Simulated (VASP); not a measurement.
# Band structure of TiP, by element

TiP (space group P6₃/mmc, No. 194), a = 3.466 Å and c = 11.591 Å. A PBEsol calculation by VASP (10 × 10 × 3 k-points). The size of the dots shows how much of each state lies on each element, as shares of the weight projected on atoms.

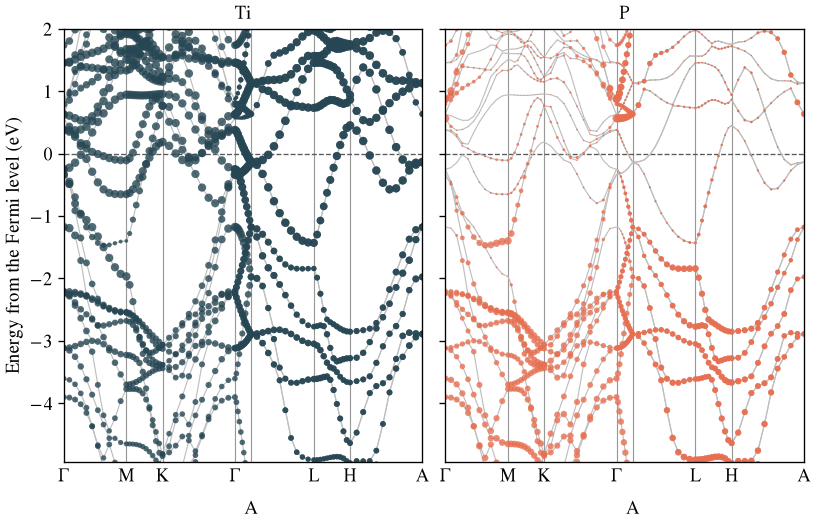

Within 0.3 eV of the Fermi level the states on these lines have 96 % of their weight on Ti and 4 % on P.

The run (VASP, SCF and bands, PBEsol, TiP, 8 atoms, k-mesh 10×10×3, cutoff 400 eV) took 60 s on 8 MPI ranks of Intel Xeon Platinum 8259CL at 2.50GHz (Skylake/Cascade Lake), shared host.
